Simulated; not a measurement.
# Geometry relaxation of C2H6F2

System: C2H6F2.
Method: RKS PBE-D4/def2-SVP.

Figures and captions count atoms from 1; the log counts them from 0 in places.

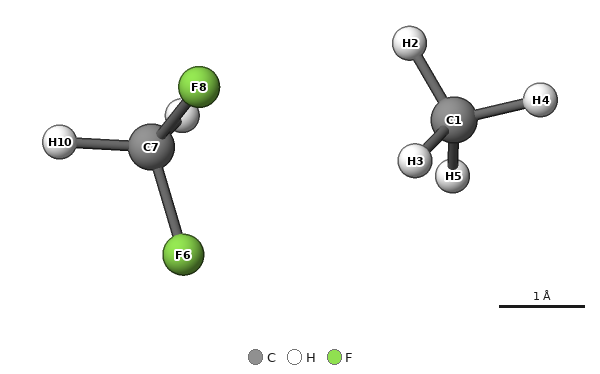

Figure 1. The structure as given in the input (ball-and-stick view, seen at a tilt; atoms are numbered from 1 in the order of the input). Bond lengths as drawn: C–F 1.34 Å and C–H 1.08 to 1.10 Å.

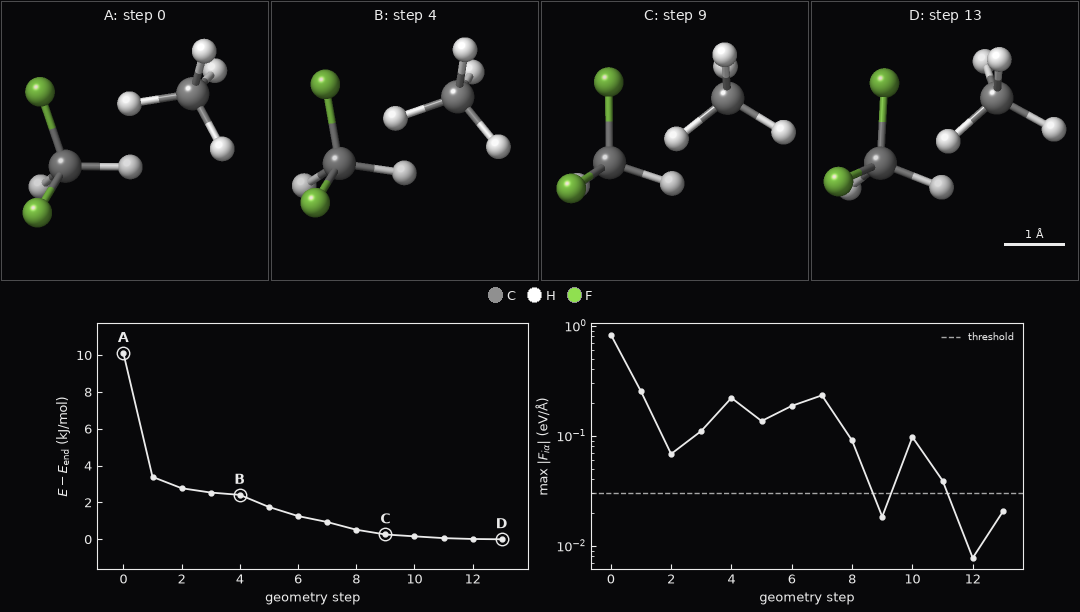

Figure 2. Frames of the relaxation (ball-and-stick view, seen at an oblique angle) above the curves, on which the letters mark them (the first geometry is step 0 here and step 1 in the log).

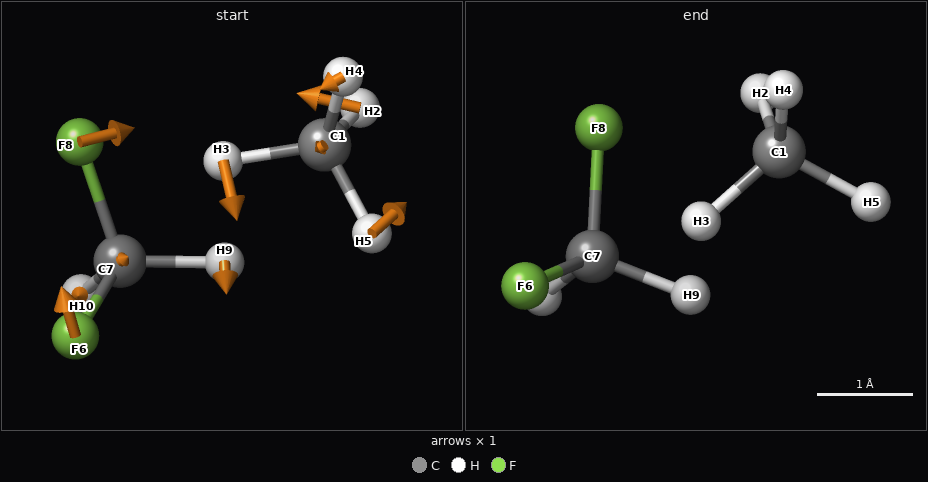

Figure 3. Before (left) and after (right) the relaxation, at one scale (ball-and-stick view, seen at an oblique angle). The orange arrows give the displacements, at true length. The energy falls by 10.1 kJ/mol in 13 geometry steps. The largest force component goes from 0.83 to 0.02 eV/Å. The largest move after the best rigid fit is that of H2, 0.69 Å. Largest moves by element: H 0.69 Å, F 0.66 Å, C 0.14 Å. Among the contacts that change: C1–H2 1.083 → 1.106 Å, C7–F8 1.345 → 1.362 Å, C7–H10 1.099 → 1.115 Å. (Atoms are counted from 1 in the order of the input.)

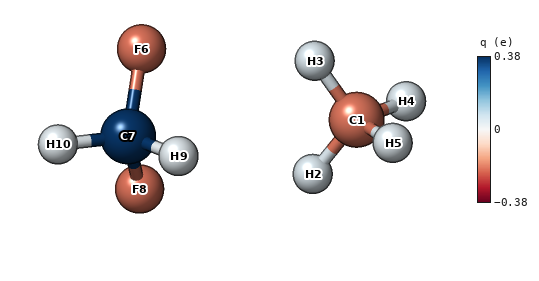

Figure 4. Mulliken charges, as the colour of each atom (ball-and-stick view, seen at a tilt; atoms are numbered from 1 in the order of the input; Mulliken charges depend strongly on the basis). By element: C −0.20 to +0.37, H +0.03 to +0.05 and F −0.20 e.

The input and output of the run follow.

**Input**
```yaml
crystal:
  periodic: [false, false, false]
  atoms:
    - {symbol: C, position_ang: [0.060000, 0.090000, -1.863800]}
    - {symbol: H, position_ang: [-0.887300, 0.488500, -1.522300]}
    - {symbol: H, position_ang: [0.811600, 0.225100, -1.096900]}
    - {symbol: H, position_ang: [0.365100, 0.617200, -2.758600]}
    - {symbol: H, position_ang: [-0.045600, -0.964100, -2.086000]}
    - {symbol: F, position_ang: [0.965500, -0.871800, 1.682900]}
    - {symbol: C, position_ang: [-0.127800, -0.116200, 1.886900]}
    - {symbol: F, position_ang: [0.197800, 1.164500, 1.637500]}
    - {symbol: H, position_ang: [-0.909600, -0.427400, 1.180700]}
    - {symbol: H, position_ang: [-0.429700, -0.206100, 2.939600]}
basis:
  gaussian: {orbitals: def2-SVP}
hamiltonian: {xc: pbe, dispersion: d4}
relax: {f_tol: 0.03, max_steps: 250}
```

Launched with:
```bash
dft run in.yaml --threads 4 --pin off --events-out ev --progress --plain --max-ram 9574MiB
```

**The program's output**
```
Functional definition: PBE
  name "PBE"
  cite "Perdew, Burke & Ernzerhof, Phys. Rev. Lett. 77, 3865 (1996) doi:10.1103/PhysRevLett.77.3865"
  parent pbe
  parameter kappa = 0.804
  parameter beta = 0.06672455060314922
  exchange = pbe_x(kappa = kappa, mu = beta*pi^2/3)
  correlation = pbe_c(beta = beta)
960 factors; their error is unknown
mean field evaluation 1: about -7583.9869 eV, gradient 5.6e1 eV
mean field evaluation 2: about -7578.0898 eV, gradient 7.1e1 eV
mean field evaluation 4: about -7591.2127 eV, gradient 3.6e0 eV
mean field evaluation 8: about -7591.2356 eV, gradient 3.3e-2 eV
mean field evaluation 16: about -7591.1899 eV, gradient 8.1e-6 eV
mean field -7591.18988038 eV, -278.9710826106 hartree, gradient 8.1e-6 eV, S^2 0.000000; 0 other end points of the search recorded, 0 dependent functions left out
the calculation of the forces begins
reference -7591.18990894 eV, -278.9710836604 hartree; 18, 18 occupied and 68, 68 virtual orbitals, 960 factors
relax step   1: F+E_penalty+E_count = -7591.27774450 eV  Δ(F+E_penalty+E_count) = +0.000e0 eV  max|allowed force component| = 8.303e-1 eV/Å  Δτ_max = 0.0000 Å  (26 SCF iters, accepted)
these checks for a lower state are left out or cut short: starts, cluster_reference, orbital_swaps, neighbouring_geometries, increment
960 factors; their error is unknown
mean field -7591.25355788 eV, -278.9734227157 hartree, gradient 1.5e-5 eV, S^2 0.000000; 0 other end points of the search recorded, 0 dependent functions left out
[... from here on the field's lines of each further geometry are left out, up to the last ...]
relax step   2: F+E_penalty+E_count = -7591.34739294 eV  Δ(F+E_penalty+E_count) = -6.965e-2 eV  max|allowed force component| = 2.532e-1 eV/Å  Δτ_max = 0.1949 Å  (27 SCF iters, accepted)
relax step   3: F+E_penalty+E_count = -7591.35378489 eV  Δ(F+E_penalty+E_count) = -6.392e-3 eV  max|allowed force component| = 6.816e-2 eV/Å  Δτ_max = 0.1036 Å  (28 SCF iters, accepted)
relax step   4: F+E_penalty+E_count = -7591.35622047 eV  Δ(F+E_penalty+E_count) = -2.436e-3 eV  max|allowed force component| = 1.102e-1 eV/Å  Δτ_max = 0.0721 Å  (27 SCF iters, accepted)
relax step   5: F+E_penalty+E_count = -7591.35752864 eV  Δ(F+E_penalty+E_count) = -1.308e-3 eV  max|allowed force component| = 2.203e-1 eV/Å  Δτ_max = 0.1421 Å  (27 SCF iters, accepted)
relax step   6: F+E_penalty+E_count = -7591.36434911 eV  Δ(F+E_penalty+E_count) = -6.820e-3 eV  max|allowed force component| = 1.358e-1 eV/Å  Δτ_max = 0.0639 Å  (28 SCF iters, accepted)
relax step   7: F+E_penalty+E_count = -7591.36945819 eV  Δ(F+E_penalty+E_count) = -5.109e-3 eV  max|allowed force component| = 1.864e-1 eV/Å  Δτ_max = 0.1269 Å  (27 SCF iters, accepted)
relax step   8: F+E_penalty+E_count = -7591.37280713 eV  Δ(F+E_penalty+E_count) = -3.349e-3 eV  max|allowed force component| = 2.324e-1 eV/Å  Δτ_max = 0.1152 Å  (26 SCF iters, accepted)
relax step   9: F+E_penalty+E_count = -7591.37714995 eV  Δ(F+E_penalty+E_count) = -4.343e-3 eV  max|allowed force component| = 9.033e-2 eV/Å  Δτ_max = 0.0804 Å  (27 SCF iters, accepted)
relax step  10: F+E_penalty+E_count = -7591.37981825 eV  Δ(F+E_penalty+E_count) = -2.668e-3 eV  max|allowed force component| = 1.833e-2 eV/Å  Δτ_max = 0.0533 Å  (28 SCF iters, accepted)
relax step  11: F+E_penalty+E_count = -7591.38087177 eV  Δ(F+E_penalty+E_count) = -1.054e-3 eV  max|allowed force component| = 9.709e-2 eV/Å  Δτ_max = 0.1046 Å  (27 SCF iters, accepted)
relax step  12: F+E_penalty+E_count = -7591.38187235 eV  Δ(F+E_penalty+E_count) = -1.001e-3 eV  max|allowed force component| = 3.903e-2 eV/Å  Δτ_max = 0.0282 Å  (28 SCF iters, accepted)
relax step  13: F+E_penalty+E_count = -7591.38235697 eV  Δ(F+E_penalty+E_count) = -4.846e-4 eV  max|allowed force component| = 7.734e-3 eV/Å  Δτ_max = 0.0442 Å  (27 SCF iters, accepted)
the calculation of the forces begins
reference -7591.28713864 eV, -278.9746567858 hartree; 18, 18 occupied and 68, 68 virtual orbitals, 960 factors
relax step  14: F+E_penalty+E_count = -7591.38253518 eV  Δ(F+E_penalty+E_count) = -1.782e-4 eV  max|allowed force component| = 2.043e-2 eV/Å  Δτ_max = 0.0407 Å  (27 SCF iters, accepted)
960 factors; their error is unknown
mean field -7591.28711015 eV, -278.9746557388 hartree, gradient 1.0e-5 eV, S^2 0.000000; 1 other end points of the search recorded, 0 dependent functions left out
the calculation of the forces begins
reference -7591.28713864 eV, -278.9746567858 hartree; 18, 18 occupied and 68, 68 virtual orbitals, 960 factors
Total energy: -7591.38256367 eV, -278.9781635910 hartree
Atom 0 at     0.112878     0.044706    -1.735115 Å, force    -0.013844     0.006082    -0.010665 eV/Å
Atom 1 at    -0.418943     0.810285    -1.139321 Å, force     0.011004    -0.014685    -0.017737 eV/Å
Atom 2 at     0.869760    -0.441272    -1.092081 Å, force    -0.004331    -0.002609    -0.003653 eV/Å
Atom 3 at     0.615125     0.527901    -2.594768 Å, force    -0.013379    -0.007452     0.018022 eV/Å
Atom 4 at    -0.606509    -0.709547    -2.109020 Å, force     0.020434     0.018730     0.013780 eV/Å
Atom 5 at     1.152186    -0.345103     1.485283 Å, force    -0.007587     0.006046     0.000486 eV/Å
Atom 6 at    -0.157355    -0.089633     1.758892 Å, force     0.004000    -0.012573     0.002706 eV/Å
Atom 7 at    -0.447247     1.197247     1.421356 Å, force     0.002883     0.001279    -0.001459 eV/Å
Atom 8 at    -0.792974    -0.774464     1.151776 Å, force     0.002196     0.005027     0.001607 eV/Å
Atom 9 at    -0.326922    -0.220420     2.852998 Å, force    -0.001376     0.000156    -0.003088 eV/Å
Dipole moment:    -0.215408    -0.215782     0.173611 e Å
```

**Trajectory as extended XYZ (Å, eV, eV/Å), 14 frames, from step=1 to step=14**
```
10
Properties=species:S:1:pos:R:3:forces:R:3 step=1 energy=-7591.27774
C     0.0600    0.0900   -1.8638    0.0386   0.0086   0.0086
H    -0.8873    0.4885   -1.5223   -0.6997   0.3007   0.2799
H     0.8116    0.2251   -1.0969    0.5285   0.0952   0.6296
H     0.3651    0.6172   -2.7586    0.2232   0.3953  -0.6864
H    -0.0456   -0.9641   -2.0860   -0.0871  -0.8010  -0.1671
F     0.9655   -0.8718    1.6829    0.5875  -0.6060  -0.1125
C    -0.1278   -0.1162    1.8869    0.1329   0.0576  -0.0581
F     0.1978    1.1645    1.6375    0.0317   0.8303  -0.1449
H    -0.9096   -0.4274    1.1807   -0.4846  -0.1883  -0.2490
H    -0.4297   -0.2061    2.9396   -0.2711  -0.0926   0.4999
10
Properties=species:S:1:pos:R:3:forces:R:3 step=2 energy=-7591.34739
C     0.0522    0.0832   -1.7552    0.0988   0.0584   0.0394
H    -0.9314    0.4876   -1.4676   -0.1338   0.0741   0.0441
H     0.7559    0.1931   -0.9129    0.0362   0.0014   0.0245
H     0.4323    0.6387   -2.6289    0.0308   0.0585  -0.0781
H    -0.0494   -0.9807   -2.0165   -0.0142  -0.1917  -0.0442
F     0.9820   -0.8728    1.5446    0.2097  -0.1829  -0.0429
C    -0.1105   -0.1065    1.7782   -0.1261  -0.0232  -0.0051
F     0.1911    1.1847    1.4984    0.0183   0.2532  -0.0375
H    -0.9338   -0.4384    1.1091   -0.0902  -0.0385  -0.0370
H    -0.3885   -0.1892    2.8507   -0.0295  -0.0092   0.1368
10
Properties=species:S:1:pos:R:3:forces:R:3 step=3 energy=-7591.35379
C     0.0726    0.0832   -1.7865    0.0286   0.0308   0.0264
H    -0.8988    0.4969   -1.4502    0.0538  -0.0134  -0.0057
H     0.8119    0.1655   -0.9669   -0.0569  -0.0159  -0.0442
H     0.4271    0.6567   -2.6648   -0.0157  -0.0185   0.0308
H    -0.0531   -0.9793   -2.0688   -0.0014   0.0127   0.0047
F     0.9643   -0.8670    1.5293   -0.0044  -0.0131  -0.0075
C    -0.1285   -0.1068    1.8122   -0.0682   0.0022  -0.0049
F     0.1402    1.1895    1.4967   -0.0281  -0.0162   0.0115
H    -0.9886   -0.4613    1.1939    0.0626   0.0196   0.0366
H    -0.3471   -0.1778    2.9051    0.0297   0.0118  -0.0477
10
Properties=species:S:1:pos:R:3:forces:R:3 step=4 energy=-7591.35622
C     0.0867    0.0774   -1.7690    0.0077  -0.0096   0.0214
H    -0.8661    0.5071   -1.3982    0.0797  -0.0332  -0.0171
H     0.8428    0.1096   -0.9606   -0.0722  -0.0152  -0.0712
H     0.4390    0.6721   -2.6343   -0.0133  -0.0280   0.0397
H    -0.0746   -0.9728   -2.0861    0.0038   0.0803   0.0233
F     0.9567   -0.8400    1.4658   -0.0676   0.0345   0.0210
C    -0.1407   -0.1019    1.7973   -0.0354   0.0298  -0.0043
F     0.0805    1.1993    1.4575   -0.0378  -0.1059   0.0468
H    -1.0229   -0.4824    1.2254    0.1000   0.0296   0.0507
H    -0.3015   -0.1687    2.9023    0.0351   0.0179  -0.1102
10
Properties=species:S:1:pos:R:3:forces:R:3 step=5 energy=-7591.35753
C     0.1080    0.0654   -1.7724   -0.0412  -0.0981   0.1265
H    -0.7903    0.5376   -1.3138    0.1926  -0.1160  -0.0754
H     0.9166   -0.0007   -1.0115   -0.1970   0.0076  -0.1672
H     0.4420    0.6863   -2.6257    0.0124  -0.0149   0.0248
H    -0.1438   -0.9556   -2.1393    0.0306   0.2200   0.0916
F     0.9655   -0.7702    1.4251   -0.1612   0.0777   0.0519
C    -0.1601   -0.0930    1.8021    0.0627   0.0817  -0.0363
F    -0.0245    1.2215    1.4581   -0.0448  -0.2203   0.0759
H    -1.0429   -0.5196    1.2644    0.1219   0.0310   0.0433
H    -0.2705   -0.1720    2.9130    0.0240   0.0312  -0.1350
10
Properties=species:S:1:pos:R:3:forces:R:3 step=6 energy=-7591.36435
C     0.1069    0.0624   -1.7717   -0.0145  -0.0535   0.0332
H    -0.7620    0.5667   -1.3021    0.0801  -0.0432  -0.0208
H     0.9073   -0.0637   -1.0158   -0.0916   0.0095  -0.0719
H     0.4748    0.6852   -2.6097    0.0018  -0.0273   0.0251
H    -0.1990   -0.9322   -2.1582    0.0210   0.1130   0.0351
F     0.9931   -0.7265    1.4338   -0.0844   0.0388   0.0322
C    -0.1581   -0.0919    1.8011    0.0315   0.0697  -0.0501
F    -0.0748    1.2229    1.4502   -0.0258  -0.1358   0.0432
H    -1.0187   -0.5571    1.2629    0.0713   0.0174   0.0254
H    -0.2695   -0.1662    2.9095    0.0106   0.0113  -0.0514
10
Properties=species:S:1:pos:R:3:forces:R:3 step=7 energy=-7591.36946
C     0.0962    0.0582   -1.7648    0.0136  -0.0932   0.0135
H    -0.7205    0.6334   -1.2832    0.0847  -0.0525  -0.0092
H     0.8718   -0.1824   -1.0073   -0.1399   0.0400  -0.1130
H     0.5420    0.6752   -2.5716   -0.0342  -0.0854   0.0585
H    -0.3107   -0.8841   -2.1946    0.0766   0.1864   0.0529
F     1.0640   -0.6423    1.4760   -0.1557   0.0968   0.0264
C    -0.1467   -0.0911    1.7923    0.0255   0.0100  -0.0945
F    -0.1579    1.2211    1.4228    0.0103  -0.1541   0.0140
H    -0.9497   -0.6347    1.2344    0.1143   0.0669   0.0545
H    -0.2884   -0.1535    2.8961    0.0047  -0.0149  -0.0031
10
Properties=species:S:1:pos:R:3:forces:R:3 step=8 energy=-7591.37281
C     0.0970    0.0485   -1.7593   -0.0251  -0.1495   0.0375
H    -0.6610    0.6689   -1.2367    0.1098  -0.0916  -0.0267
H     0.8604   -0.2955   -1.0265   -0.1799   0.0865  -0.1429
H     0.5843    0.6648   -2.5415   -0.0272  -0.0794   0.0403
H    -0.3957   -0.8342   -2.2299    0.1225   0.2324   0.0948
F     1.1007   -0.5556    1.4783   -0.1882   0.0919   0.0367
C    -0.1464   -0.0848    1.7868    0.0667   0.0217  -0.1235
F    -0.2416    1.2245    1.4150    0.0170  -0.1840   0.0285
H    -0.9073   -0.6808    1.2244    0.1001   0.0773   0.0500
H    -0.2903   -0.1561    2.8894    0.0044  -0.0055   0.0053
10
Properties=species:S:1:pos:R:3:forces:R:3 step=9 energy=-7591.37715
C     0.0953    0.0371   -1.7363    0.0055  -0.0165   0.0072
H    -0.6270    0.6543   -1.1653    0.0570  -0.0464  -0.0529
H     0.8632   -0.3525   -1.0372   -0.0903   0.0289  -0.0903
H     0.5818    0.6693   -2.5061   -0.0261  -0.0499   0.0558
H    -0.4310   -0.8043   -2.2332    0.0539   0.0862   0.0656
F     1.1143   -0.5148    1.4750   -0.0304   0.0342   0.0014
C    -0.1445   -0.0760    1.7619   -0.0235  -0.0478   0.0175
F    -0.2649    1.2289    1.3951    0.0112  -0.0209   0.0010
H    -0.8795   -0.6844    1.1834    0.0409   0.0271   0.0246
H    -0.3077   -0.1581    2.8626    0.0020   0.0052  -0.0298
10
Properties=species:S:1:pos:R:3:forces:R:3 step=10 energy=-7591.37982
C     0.0960    0.0382   -1.7466   -0.0027  -0.0051  -0.0020
H    -0.5892    0.6907   -1.1746    0.0065   0.0048   0.0034
H     0.8480   -0.3853   -1.0559   -0.0022   0.0002   0.0033
H     0.6059    0.6385   -2.5228    0.0046  -0.0005  -0.0055
H    -0.4735   -0.7777   -2.2303   -0.0039   0.0028   0.0021
F     1.1306   -0.4671    1.4911    0.0017  -0.0102  -0.0039
C    -0.1447   -0.0793    1.7720    0.0125   0.0183   0.0156
F    -0.3078    1.2229    1.4116   -0.0177  -0.0006  -0.0058
H    -0.8520   -0.7090    1.1853    0.0016  -0.0047  -0.0065
H    -0.3133   -0.1722    2.8701   -0.0004  -0.0051  -0.0007
10
Properties=species:S:1:pos:R:3:forces:R:3 step=11 energy=-7591.38087
C     0.1006    0.0433   -1.7396   -0.0758   0.0379  -0.0264
H    -0.5168    0.7659   -1.1677    0.0752  -0.0855  -0.0509
H     0.8376   -0.4193   -1.0584   -0.0023   0.0010   0.0258
H     0.6383    0.5797   -2.5460   -0.0436  -0.0311   0.0214
H    -0.5457   -0.7411   -2.1836    0.0491   0.0759   0.0255
F     1.1495   -0.4008    1.4817   -0.0915   0.0069   0.0276
C    -0.1476   -0.0874    1.7656    0.0492   0.0710  -0.0522
F    -0.3859    1.2063    1.4054    0.0008  -0.0971   0.0298
H    -0.8190   -0.7567    1.1792    0.0235   0.0193  -0.0015
H    -0.3109   -0.1903    2.8634    0.0152   0.0017   0.0009
10
Properties=species:S:1:pos:R:3:forces:R:3 step=12 energy=-7591.38187
C     0.1044    0.0419   -1.7467   -0.0207   0.0155  -0.0039
H    -0.4896    0.7730   -1.1651    0.0286  -0.0352  -0.0182
H     0.8472   -0.4289   -1.0765   -0.0106   0.0012   0.0060
H     0.6323    0.5676   -2.5650   -0.0184  -0.0128   0.0067
H    -0.5615   -0.7319   -2.1762    0.0228   0.0318   0.0155
F     1.1490   -0.3834    1.4890   -0.0390   0.0038   0.0095
C    -0.1508   -0.0863    1.7717    0.0204   0.0250  -0.0215
F    -0.4035    1.2063    1.4234   -0.0003  -0.0383   0.0061
H    -0.8124   -0.7576    1.1769    0.0112   0.0105   0.0022
H    -0.3150   -0.2011    2.8684    0.0061  -0.0014  -0.0024
10
Properties=species:S:1:pos:R:3:forces:R:3 step=13 energy=-7591.38236
C     0.1090    0.0438   -1.7371    0.0038   0.0029  -0.0067
H    -0.4540    0.7919   -1.1488    0.0040  -0.0045  -0.0029
H     0.8579   -0.4349   -1.0792   -0.0076  -0.0004  -0.0044
H     0.6252    0.5480   -2.5756   -0.0070  -0.0049   0.0042
H    -0.5837   -0.7195   -2.1401    0.0072   0.0066   0.0071
F     1.1490   -0.3654    1.4796   -0.0009   0.0036   0.0044
C    -0.1543   -0.0882    1.7618    0.0006  -0.0077  -0.0034
F    -0.4273    1.2000    1.4162   -0.0002   0.0032   0.0013
H    -0.8047   -0.7681    1.1650    0.0001   0.0022   0.0018
H    -0.3170   -0.2080    2.8582    0.0000  -0.0008  -0.0015
10
Properties=species:S:1:pos:R:3:forces:R:3 step=14 energy=-7591.38253
C     0.1129    0.0447   -1.7351   -0.0138   0.0061  -0.0107
H    -0.4189    0.8103   -1.1393    0.0110  -0.0147  -0.0177
H     0.8698   -0.4413   -1.0921   -0.0043  -0.0026  -0.0037
H     0.6151    0.5279   -2.5948   -0.0134  -0.0075   0.0180
H    -0.6065   -0.7095   -2.1090    0.0204   0.0187   0.0138
F     1.1522   -0.3451    1.4853   -0.0076   0.0060   0.0005
C    -0.1574   -0.0896    1.7589    0.0040  -0.0126   0.0027
F    -0.4472    1.1972    1.4214    0.0029   0.0013  -0.0015
H    -0.7930   -0.7745    1.1518    0.0022   0.0050   0.0016
H    -0.3269   -0.2204    2.8530   -0.0014   0.0002  -0.0031
```

**Summary**

```json
{"quantity": "outcome", "value": "converged"}
{"quantity": "total energy", "value": "−7591.3826 eV"}
{"quantity": "mean-field energy", "value": "−7591.2871 eV"}
{"quantity": "dispersion energy", "value": "−0.0954 eV"}
{"quantity": "SCF solution under orbital rotations", "value": "stable"}
{"quantity": "largest force (length of the vector) at the end", "value": "0.031 eV/Å"}
{"quantity": "dipole moment", "value": "1.69 D"}
{"quantity": "hardware", "value": "4 threads of Arm Neoverse V1, 23 GiB of memory available, shared host"}
{"quantity": "wall time", "value": "9 s (CPU time 32 s)"}
{"quantity": "peak memory", "value": "0.11 GiB"}
```
